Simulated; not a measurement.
# EuAs₃: which moments are parallel?

EuAs₃ in the triclinic space group P1̄. Collinear spins, PBEsol+U. Arrows show the moments; their direction in space is only a way to draw them. Other atoms are drawn small. Thin lines mark a cell that repeats in the calculation.

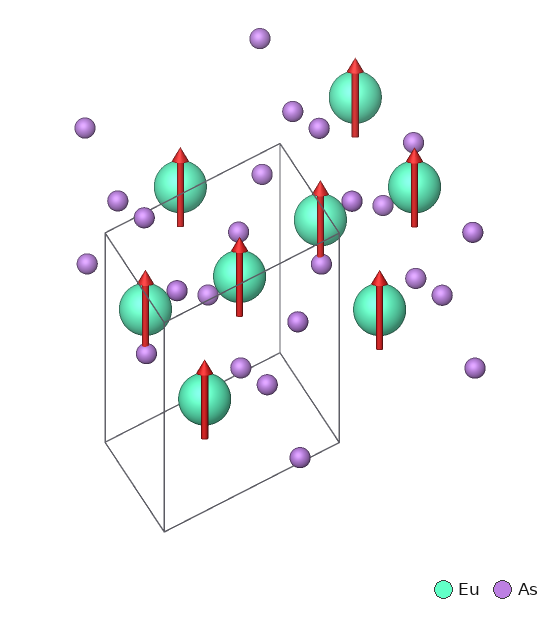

The Eu atoms carry 6.84 μB each, as the program attributes them to the atoms. All Eu moments point the same way: the order is ferromagnetic. Whether this order is the lowest in energy takes runs of other orders to tell.

The run (SCF, PBEsol+U, spin-polarised, EuAs3, 8 atoms, k-mesh 8×8×8, cutoff 420 eV) took 3.4 min on 4 threads of Arm Neoverse V2, shared host.
